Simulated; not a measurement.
## TiNCl (Pmmn): how robust is the cRPA U?

What does U in TiNCl (Pmmn) depend on besides the window?

Method: constrained RPA on LDA, plane waves, PAW.

## 1. Set-up

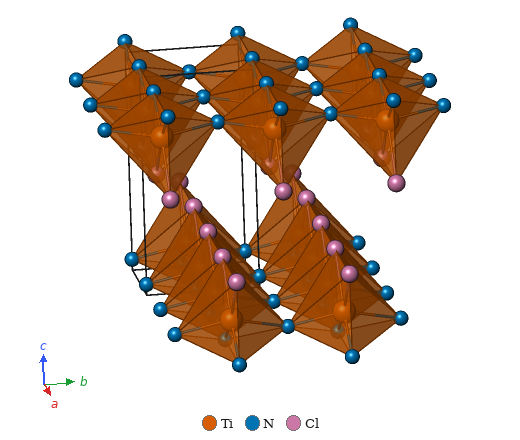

The starting structure, seen slightly off an axis (titanium orange, nitrogen blue, chlorine pink). 3×2×1 cells are drawn. Some periodic images of atoms are drawn too.

The cell and positions come from the Crystallography Open Database and are kept as given unless a step says otherwise. The default PAW set here is soft_2. Its files were made with PBE.

## 2. Base: Ti t2g, bands c1 to c6, 6×4×2 mesh, medium accuracy

Constrained RPA screens the interaction with every transition except those inside the target bands, which a later many-body model would treat itself.

input.yaml reads:

```yaml
crystal:
  lattice:
    - [0.0, 2.30375389, 2.30375389]
    - [-3.937, 0.0, 0.0]
    - [0.0, -5.51755421, 5.51755421]
  atoms:
    - { symbol: Ti, position: [0.0, 0.5, 0.1] }
    - { symbol: Ti, position: [0.5, 0.0, 0.9] }
    - { symbol: "N", position: [0.5, 0.5, 0.95] }
    - { symbol: "N", position: [0.0, 0.0, 0.05] }
    - { symbol: Cl, position: [0.5, 0.5, 0.33] }
    - { symbol: Cl, position: [0.0, 0.0, 0.67] }
kpoints:
  mp_grid: { grid: [12, 8, 4] }
hamiltonian:
  xc: lda
scf:
  occupations: { method: gaussian, width: 0.08 }
  n_extra_bands: 24
  max_iter: 150
output:
  crpa:
    kmesh: [6, 4, 2]
    target_bands: [c1, c6]
    projections: [{ species: Ti, l: d, shell: 3, orbitals: [dxz, dyz, dxy] }]
  local_orbitals:
    kmesh: [12, 8, 4]
    orbitals: [{ species: Ti, l: d, shell: 3, orbitals: [dxz, dyz, dxy] }]
    window: { bands: [c1, c6] }
    seedname: lo
```

Launch:

```console
dft run input.yaml --threads 4 --pin off --max-ram 9216MiB --backend cpu --events-out ev --progress --plain --runs-dir out
```

Numbers of over 12 decimals in the logs are rounded to 6 here.

The program printed:

```text
scf.n_extra_bands = 24 over 24 filled bands (N_el = 48.0): the run solves 48 bands
Engine: dft, aarch64-unknown-linux-gnu
Pseudopotentials: kind: paw
Pseudopotential: Ti, paw, valence charge 12, recommended cutoff 420 eV (normal), Ti.paw
Pseudopotential: N, paw, valence charge 5, recommended cutoff 420 eV (normal), N.paw
Pseudopotential: Cl, paw, valence charge 7, recommended cutoff 420 eV (normal), Cl.paw
Functional definition: SPW92
  exchange = slater_x
  correlation = pw_c
Crystal: 6 atoms, lattice volume = 100.087 Å³
Basis set: ecut = 420 eV, 1977 PW (Γ)
Bands: 48, of which v1, the nominal top of the filled ones, is band 24 counted from 1 (23 counted from 0)
Symmetry: 8 space group operations
Space group: Pmmn (ITA 59), of the structure as read, at distance tolerance 4.6e-5 Å
k-points: 105 of 384
Non-local potential: Ti, projectors of the file, l = 0: 3, l = 1: 2, l = 2: 3, l = 3: 1
Non-local potential: N, projectors of the file, l = 0: 2, l = 1: 2, l = 2: 1
Non-local potential: Cl, projectors of the file, l = 0: 2, l = 1: 2, l = 2: 2
PAW form: soft (Blöchl's): semilocal exchange-correlation on the pseudo side does not see the compensation charge
PAW frozen core: Ti, regenerated for the run's functional, and the local potential with it (the file was generated under x = pbe(κ = 0.804, μ = 0.219515), c = pbe(β = 0.066725))
PAW frozen core: N, regenerated for the run's functional, and the local potential with it (the file was generated under x = pbe(κ = 0.804, μ = 0.219515), c = pbe(β = 0.066725))
PAW frozen core: Cl, regenerated for the run's functional, and the local potential with it (the file was generated under x = pbe(κ = 0.804, μ = 0.219515), c = pbe(β = 0.066725))
PAW one-centre angular grid: Ti, 590 points (default); XC on 64 Gauss nodes
PAW one-centre angular grid: N, 110 points (default); XC on 64 Gauss nodes
PAW one-centre angular grid: Cl, 110 points (default); XC on 64 Gauss nodes
Initial density: superposition of atomic densities (neutral atoms: chi_scale 0, normalization atom), corrected by the library's trained network
Initial wavefunctions: pseudopotential atomic-orbital guess
Functional: x = slater, c = lda
SCF iter   1: F=—  HF=-7746.360864 eV  |F-HF|=—  |Δ(HF+E_count)|=         —  Δρ=9.86e-3  dr2=1.26e-1  ethr=1.77e-3  ⟨swp⟩=5.7  Hψ=23049  notcnv=0  defer=688
preconditioner: auto → Resta (q_TF=auto, 2.414 Å⁻¹)  ε∞=3.3  [insulator: Δε(μ)=0.439 eV  Ē_g=13.888 eV  σ=0.080 eV  W_gap=1.00  n_scr=20 (ndim 8)  ℏωp=21.0 eV  f_vac=0.109  D(μ)=0.00/eV (n_scr^D=0)  ε∞_Penn≈3.3]
SCF iter   2: F=—  HF=-7746.343526 eV  |F-HF|=—  |Δ(HF+E_count)|=   1.73e-2  Δρ=7.41e-3  dr2=5.01e-2  ethr=2.62e-4  ⟨swp⟩=2.0  Hψ=6567  notcnv=0  defer=1743
[...]
cRPA screening: q 2/48
cRPA screening: q 3/48
cRPA screening: q 5/48 (q-point 4)
cRPA screening: q 7/48 (q-point 5)
cRPA screening: q 8/48 (q-point 6)
cRPA screening: q 9/48
cRPA screening: q 11/48 (q-point 10)
cRPA screening: q 13/48 (q-point 11)
cRPA screening: q 15/48 (q-point 12)
cRPA screening: q 17/48 (q-point 13)
cRPA screening: q 19/48 (q-point 14)
[...]
cRPA screening: q 43/48 (q-point 27)
cRPA screening: q 45/48 (q-point 28)
cRPA screening: q 47/48 (q-point 29)
cRPA screening: q 48/48 (q-point 30)
SCF converged after 8 iterations
Free energy (F): -7746.333979 eV
Harris-Foulkes:  -7746.333979 eV  (|F-HF|=5.57e-9)
Internal energy: -7746.333979 eV  (E = F + TS)
E sigma→0 (E₀):  -7746.333979 eV
Entropy (-TS):   -0.000000 eV (-0.000 meV/atom)
Fermi energy:    6.620172 eV
--- Per-component energies (eV) ---
  E_band       = -509.234774
  E_kinetic    = 1126.177030
  E_local      = -4984.813130  (includes V_loc(G=0)·N_el)
  E_nonlocal   = 170.886715
  E_hartree    = 2095.723404
  E_xc         = -525.172150
  E_vxc        = -639.579312  (∫ρ·V_xc dr)
  E_paw        = -3480.272361  (= ΣΔE_a)
  E_vpaw       = -373.355917  (= ΣTr[D̂ρ^β])
  E_aug_tail   = 0.000663  (compensation charges beyond the density's cutoff)
  E_ewald      = -2150.057121
  E_core_change = 1.192972  (= ΣΔE_core)
  E_smearing   = -0.000000  (= −TS)
  E_closure    = -0.000000  (closes the sum)
  Σ components = -7746.333979   (vs F -7746.333979, Δ=0.00e0)
--- Band table (eV; the first three rows and the last of 105) ---
  k-point 0: bands = [... 20 lower, 4.3541, 4.6191, 5.5117, 6.3537, 6.8868, 7.9852, 8.4722, 8.4766, ... 20 higher]
  k-point 1: bands = [... 20 lower, 4.4122, 4.4308, 5.4553, 6.3534, 6.8869, 7.9795, 8.4180, 8.4679, ... 20 higher]
  k-point 2: bands = [... 20 lower, 4.1067, 4.5122, 5.3915, 6.3534, 6.8870, 7.9738, 8.3692, 8.4631, ... 20 higher]
  k-point 104: bands = [... 20 lower, 3.9074, 3.9074, 4.2820, 4.2820, 8.3097, 8.3097, 8.4287, 8.4287, ... 20 higher]
--- cRPA (band scheme, projected local orbitals): target bands 25..30 (1-based), 6 Wannier function(s), 6×4×2 mesh, 60 bands' worth read of 65 solved, ecut_chi 136.0 eV, v(q+G=0) probe_charge, pair densities all_electron ---
  χ-basis size per q: N_G = 350..378
  window electrons = 0.0000, filled by tetrahedron_uncorrected; constrained ε̄⁻¹(q = 0, 0) head = 0.086286; min gauge Gram eig = 0.4666
  Kanamori averages over each shell's own Wannier functions (sites counted from 0, functions from 1):
  Each shell's averages of U are screened by what lies outside the whole window alone: parameters of one model of all the shells.
    Site 0, 3D, 3 of 5 d orbitals (Wannier functions 1, 2, 3; wannier90's mr 2, 3, 5):
      screened: U = 2.2197 eV, U' = 1.5505 eV, J = 0.3188 eV
      screened, to within: U = 3.1e-3 eV, U' = 3.1e-3 eV, J = 4.5e-4 eV
      bare: V = 13.3198 eV, V' = 12.3570 eV, J = 0.4421 eV
    Site 1, 3D, 3 of 5 d orbitals (Wannier functions 4, 5, 6; wannier90's mr 2, 3, 5):
      screened: U = 2.2197 eV, U' = 1.5505 eV, J = 0.3188 eV
      screened, to within: U = 3.1e-3 eV, U' = 3.1e-3 eV, J = 4.5e-4 eV
      bare: V = 13.3198 eV, V' = 12.3570 eV, J = 0.4421 eV
  Hermiticity witness max|P − P†| over intra, direct and exchange elements: 9.33e-15 eV (screened), 3.08e-17 eV (bare)
  Reality witness max|Im| over intra, direct and exchange elements: 3.83e-9 eV (screened), 7.90e-12 eV (bare)
```

Run time: 4.4 min. Hardware: 4 threads of Arm Neoverse V2, shared host; peak memory 0.68 GiB.

The column dr2 measures how far the density is from self-consistency, as an energy; F and HF (Harris–Foulkes) agree once it is small.

This step gave:

```yaml
u: 2.220 eV
u_prime_inter_orbital: 1.550 eV
j: 0.3188 eV
bare_v: 13.32 eV
bare_j: 0.4421 eV
stated_bound_on_u: 0.003042 eV
u_over_bare_v: 0.1667
electrons_in_the_window: 0
head_of_the_constrained_inverse_dielectric_matrix: 0.08629
least_eigenvalue_of_the_projection_s_overlap: 0.4666
target_functions: 6
bands_in_the_sums: 60
r_m_s_miss_of_the_model_bands: 0.002132 eV
width_of_the_target_bands: 2.657 eV
weight_of_the_projected_orbitals_in_the_window: 0.8162
```

On the Ti t2g shell, screening brings the on-site interaction from 13.3 eV down to U = 2.22 eV.

## 3. Changed: 4×4×2 mesh

Edit input.yaml of step 2 so:

```diff
@@ -22,9 +22,4 @@
   crpa:
-    kmesh: [6, 4, 2]
+    kmesh: [4, 4, 2]
     target_bands: [c1, c6]
     projections: [{ species: Ti, l: d, shell: 3, orbitals: [dxz, dyz, dxy] }]
-  local_orbitals:
-    kmesh: [12, 8, 4]
-    orbitals: [{ species: Ti, l: d, shell: 3, orbitals: [dxz, dyz, dxy] }]
-    window: { bands: [c1, c6] }
-    seedname: lo
```

The program printed:

```text
[...]
Crystal: 6 atoms, lattice volume = 100.087 Å³
Basis set: ecut = 420 eV, 1977 PW (Γ)
Bands: 48, of which v1, the nominal top of the filled ones, is band 24 counted from 1 (23 counted from 0)
Symmetry: 8 space group operations
[...]
k-points: 105 of 384
[...]
SCF iter   1: F=—  HF=-7746.360864 eV  |F-HF|=—  |Δ(HF+E_count)|=         —  Δρ=9.86e-3  dr2=1.26e-1  ethr=1.77e-3  ⟨swp⟩=5.7  Hψ=23049  notcnv=0  defer=688
[...]
SCF iter   8: F=-7746.333979 eV  HF=-7746.333979 eV  |F-HF|=5.57e-9  |Δ(HF+E_count)|=   2.69e-8  Δρ=3.13e-6  dr2=1.13e-8  ethr=2.08e-10  ⟨swp⟩=9.8  Hψ=24072  notcnv=0
SCF 1 converged in 8 iterations: F = -7746.333979 eV  dr2 = 1.13e-8
[...]
NSCF: frozen V_eff on 18 k-points
[...]
cRPA screening: q 1/32
cRPA screening: q 2/32
cRPA screening: q 3/32
cRPA screening: q 5/32 (q-point 4)
cRPA screening: q 7/32 (q-point 5)
[...]
--- Band table (eV; the first three rows and the last of 105) ---
  k-point 0: bands = [... 20 lower, 4.3541, 4.6191, 5.5117, 6.3537, 6.8868, 7.9852, 8.4722, 8.4766, ... 20 higher]
  k-point 1: bands = [... 20 lower, 4.4122, 4.4308, 5.4553, 6.3534, 6.8869, 7.9795, 8.4180, 8.4679, ... 20 higher]
  k-point 2: bands = [... 20 lower, 4.1067, 4.5122, 5.3915, 6.3534, 6.8870, 7.9738, 8.3692, 8.4631, ... 20 higher]
  k-point 104: bands = [... 20 lower, 3.9074, 3.9074, 4.2820, 4.2820, 8.3097, 8.3097, 8.4287, 8.4287, ... 20 higher]
[...]
χ-basis size per q: N_G = 350..378
[...]
Site 0, 3D, 3 of 5 d orbitals (Wannier functions 1, 2, 3; wannier90's mr 2, 3, 5):
      screened: U = 2.1225 eV, U' = 1.4515 eV, J = 0.3190 eV
      screened, to within: U = 3.3e-3 eV, U' = 3.3e-3 eV, J = 4.5e-4 eV
      bare: V = 13.3478 eV, V' = 12.3818 eV, J = 0.4419 eV
    Site 1, 3D, 3 of 5 d orbitals (Wannier functions 4, 5, 6; wannier90's mr 2, 3, 5):
      screened: U = 2.1225 eV, U' = 1.4515 eV, J = 0.3190 eV
      screened, to within: U = 3.3e-3 eV, U' = 3.3e-3 eV, J = 4.5e-4 eV
      bare: V = 13.3478 eV, V' = 12.3818 eV, J = 0.4419 eV
[...]
[key lines of the parts left out:]
SCF converged after 8 iterations
Free energy (F): -7746.333979 eV
Fermi energy:    6.620172 eV
```

The job ended after 2.1 min (4 threads; peak memory 0.67 GiB; 8.3 min of CPU time).

This step gave:

- U: 2.122 eV
- U prime (inter-orbital): 1.452 eV
- J: 0.3190 eV
- bare V: 13.35 eV
- bare J: 0.4419 eV
- stated bound on U: 0.003297 eV
- U over bare V: 0.1590
- electrons in the window: 0
- head of the constrained inverse dielectric matrix: 0.07409
- least eigenvalue of the projection's overlap: 0.4693
- target functions: 6
- bands in the sums: 60
- width of the target bands: 2.657 eV
- weight of the projected orbitals in the window: 0.8162

On the Ti t2g shell, screening brings the on-site interaction from 13.3 eV down to U = 2.12 eV.

## 4. Changed: 2×2×2 mesh

Edit input.yaml of step 3 so:

```diff
@@ -22,3 +22,3 @@
   crpa:
-    kmesh: [4, 4, 2]
+    kmesh: [2, 2, 2]
     target_bands: [c1, c6]
```

The program printed:

```text
[...]
Crystal: 6 atoms, lattice volume = 100.087 Å³
Basis set: ecut = 420 eV, 1977 PW (Γ)
Bands: 48, of which v1, the nominal top of the filled ones, is band 24 counted from 1 (23 counted from 0)
Symmetry: 8 space group operations
[...]
k-points: 105 of 384
[...]
screened: U = 1.7864 eV, U' = 1.0727 eV, J = 0.3386 eV
      screened, to within: U = 6.1e-3 eV, U' = 6.1e-3 eV, J = 4.9e-4 eV
      bare: V = 14.1082 eV, V' = 13.0899 eV, J = 0.4675 eV
    Site 1, 3D, 3 of 5 d orbitals (Wannier functions 4, 5, 6; wannier90's mr 2, 3, 5):
      screened: U = 1.7864 eV, U' = 1.0727 eV, J = 0.3386 eV
      screened, to within: U = 6.1e-3 eV, U' = 6.1e-3 eV, J = 4.9e-4 eV
      bare: V = 14.1082 eV, V' = 13.0899 eV, J = 0.4675 eV
[...]
[key lines of the parts left out:]
SCF converged after 8 iterations
Free energy (F): -7746.333979 eV
Fermi energy:    6.620172 eV
```

Elapsed: 25 s, on 4 threads; peak memory 0.67 GiB; 96 s of CPU time.

Numbers from this step:

| Item | Value |
| --- | --- |
| U | 1.786 eV |
| U prime (inter-orbital) | 1.073 eV |
| J | 0.3386 eV |
| bare V | 14.11 eV |
| bare J | 0.4675 eV |
| stated bound on U | 0.006070 eV |
| U over bare V | 0.1266 |
| electrons in the window | 0 |
| head of the constrained inverse dielectric matrix | 0.04103 |
| least eigenvalue of the projection's overlap | 0.4935 |
| target functions | 6 |
| bands in the sums | 60 |
| width of the target bands | 2.657 eV |
| weight of the projected orbitals in the window | 0.8162 |

On the Ti t2g shell, screening brings the on-site interaction from 14.1 eV down to U = 1.79 eV.

## 5. Changed: smooth pair densities

Edit input.yaml of step 4 so:

```diff
@@ -22,4 +22,5 @@
   crpa:
-    kmesh: [2, 2, 2]
+    kmesh: [6, 4, 2]
     target_bands: [c1, c6]
     projections: [{ species: Ti, l: d, shell: 3, orbitals: [dxz, dyz, dxy] }]
+    pair_densities: pseudo
```

The program printed:

```text
[...]
Crystal: 6 atoms, lattice volume = 100.087 Å³
Basis set: ecut = 420 eV, 1977 PW (Γ)
Bands: 48, of which v1, the nominal top of the filled ones, is band 24 counted from 1 (23 counted from 0)
Symmetry: 8 space group operations
[...]
k-points: 105 of 384
[...]
screened, sum over states alone: U = 2.3768 eV, U' = 1.5648 eV, J = 0.3907 eV
      bare: V = 13.3198 eV, V' = 12.3570 eV, J = 0.4421 eV
    Site 1, 3D, 3 of 5 d orbitals (Wannier functions 4, 5, 6; wannier90's mr 2, 3, 5):
      screened: U = 2.2295 eV, U' = 1.5474 eV, J = 0.3251 eV
      screened, to within: U = 3.6e-3 eV, U' = 3.6e-3 eV, J = 2.3e-4 eV
      screened, sum over states alone: U = 2.3768 eV, U' = 1.5648 eV, J = 0.3907 eV
      bare: V = 13.3198 eV, V' = 12.3570 eV, J = 0.4421 eV
[...]
[key lines of the parts left out:]
SCF converged after 8 iterations
Free energy (F): -7746.333979 eV
Fermi energy:    6.620172 eV
```

It took 4.1 min on 4 threads; peak memory 0.62 GiB; 16 min of CPU time.

Numbers from this step:

```
U                                                 : 2.230 eV
U prime (inter-orbital)                           : 1.547 eV
J                                                 : 0.3251 eV
bare V                                            : 13.32 eV
bare J                                            : 0.4421 eV
stated bound on U                                 : 0.003547 eV
U over bare V                                     : 0.1674
electrons in the window                           : 0
head of the constrained inverse dielectric matrix : 0.08630
least eigenvalue of the projection's overlap      : 0.4666
target functions                                  : 6
bands in the sums                                 : 60
width of the target bands                         : 2.657 eV
weight of the projected orbitals in the window    : 0.8162
```

On the Ti t2g shell, screening brings the on-site interaction from 13.3 eV down to U = 2.23 eV.

## 6. Changed: accuracy high

Edit input.yaml of step 5 so:

```diff
@@ -25,2 +25,2 @@
     projections: [{ species: Ti, l: d, shell: 3, orbitals: [dxz, dyz, dxy] }]
-    pair_densities: pseudo
+    accuracy: high
```

The program printed:

```text
[...]
Crystal: 6 atoms, lattice volume = 100.087 Å³
Basis set: ecut = 420 eV, 1977 PW (Γ)
Bands: 48, of which v1, the nominal top of the filled ones, is band 24 counted from 1 (23 counted from 0)
Symmetry: 8 space group operations
[...]
k-points: 105 of 384
[...]
screened: U = 2.2203 eV, U' = 1.5509 eV, J = 0.3189 eV
      screened, to within: U = 5.0e-4 eV, U' = 5.0e-4 eV, J = 4.5e-5 eV
      bare: V = 13.3198 eV, V' = 12.3570 eV, J = 0.4421 eV
    Site 1, 3D, 3 of 5 d orbitals (Wannier functions 4, 5, 6; wannier90's mr 2, 3, 5):
      screened: U = 2.2203 eV, U' = 1.5509 eV, J = 0.3189 eV
      screened, to within: U = 5.0e-4 eV, U' = 5.0e-4 eV, J = 4.5e-5 eV
      bare: V = 13.3198 eV, V' = 12.3570 eV, J = 0.4421 eV
[...]
[key lines of the parts left out:]
SCF converged after 8 iterations
Free energy (F): -7746.333979 eV
Fermi energy:    6.620172 eV
```

The job ended after 7 min (4 threads; peak memory 0.76 GiB).

Numbers from this step:

- U: 2.220 eV
- U prime (inter-orbital): 1.551 eV
- J: 0.3189 eV
- bare V: 13.32 eV
- bare J: 0.4421 eV
- stated bound on U: 4.95e-4 eV
- U over bare V: 0.1667
- electrons in the window: 0
- head of the constrained inverse dielectric matrix: 0.08629
- least eigenvalue of the projection's overlap: 0.4666
- target functions: 6
- bands in the sums: 60
- width of the target bands: 2.657 eV
- weight of the projected orbitals in the window: 0.8162

On the Ti t2g shell, screening brings the on-site interaction from 13.3 eV down to U = 2.22 eV.

## 7. Changed: one k-point

Edit input.yaml of step 6 so:

```diff
@@ -22,5 +22,4 @@
   crpa:
-    kmesh: [6, 4, 2]
+    kmesh: [1, 1, 1]
     target_bands: [c1, c6]
     projections: [{ species: Ti, l: d, shell: 3, orbitals: [dxz, dyz, dxy] }]
-    accuracy: high
```

The program printed:

```text
[...]
Crystal: 6 atoms, lattice volume = 100.087 Å³
Basis set: ecut = 420 eV, 1977 PW (Γ)
Bands: 48, of which v1, the nominal top of the filled ones, is band 24 counted from 1 (23 counted from 0)
Symmetry: 8 space group operations
[...]
k-points: 105 of 384
[...]
screened: U = 0.8571 eV, U' = -0.0067 eV, J = 0.3869 eV
      screened, to within: U = 7.4e-3 eV, U' = 7.4e-3 eV, J = 6.2e-4 eV
      bare: V = 15.8055 eV, V' = 14.5085 eV, J = 0.5380 eV
    Site 1, 3D, 3 of 5 d orbitals (Wannier functions 4, 5, 6; wannier90's mr 2, 3, 5):
      screened: U = 0.8571 eV, U' = -0.0067 eV, J = 0.3869 eV
      screened, to within: U = 7.4e-3 eV, U' = 7.4e-3 eV, J = 6.2e-4 eV
      bare: V = 15.8055 eV, V' = 14.5085 eV, J = 0.5380 eV
[...]
[key lines of the parts left out:]
SCF converged after 8 iterations
Free energy (F): -7746.333979 eV
Fermi energy:    6.620172 eV
```

Wall time 7.9 s (4 threads); peak memory 0.67 GiB.

The run ended normally, though the input holds a fault or crude settings.

The fault put into this input: one k-point. It printed U = 0.86 eV, which is no property of the model meant.

(Continued in part 2 of 2.)

[Paths, hosts, dates, memory and timing lines, banners, echoed tables and standing remarks are left out of the program output.]

[Logs are printed without paths, hosts, clocks, repeated set-up lines and the standing remarks that a program may print on its own settings, such as how far it seeks lower states.]

[Runs of the session that timed out or met a known fault of the program may be left out.]

[Hosts, paths, dates, database ids (printed as entryN), source tags and the programs' standing remarks are cut or masked in the printed files.]
